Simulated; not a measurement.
# Monte Carlo simulation of the spins in MnO

Manganosite (MnO) in the cubic space group Fm3̄m, a = 4.446 Å. Classical Heisenberg spins (512 of them), simulated by Monte Carlo with exchange couplings computed with PBEsol with a Hubbard term (U − J = 3.2 eV on Mn, a chosen value on which the result depends).

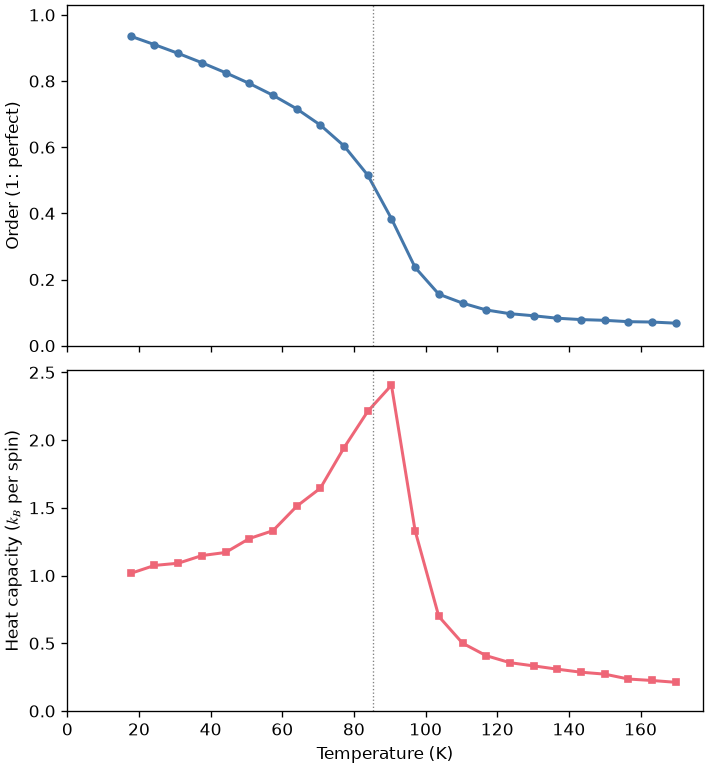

The heat capacity peaks near 85 K, where the antiferromagnetic order breaks down; the grid of temperatures makes this uncertain by some 7 K. Mean-field theory with the same couplings puts the transition at 148 K, about 70 % higher, because it leaves out the fluctuations of neighbouring spins. The measured transition lies at 118 K. Above the peak a little order remains because the simulated piece of crystal is finite, and the scatter of the points is statistical. Towards low temperature the heat capacity tends to one k_B per spin, not to zero: the spins are classical vectors.

Run time: 23 min on 2 threads of Arm Neoverse V2, shared host (SCF, exchange couplings and bands, from a saved state, PBEsol+U, spin-polarised, MnO, 4 atoms, k-mesh 10×10×5, cutoff 420 eV). The earlier runs whose files it reads are not counted.
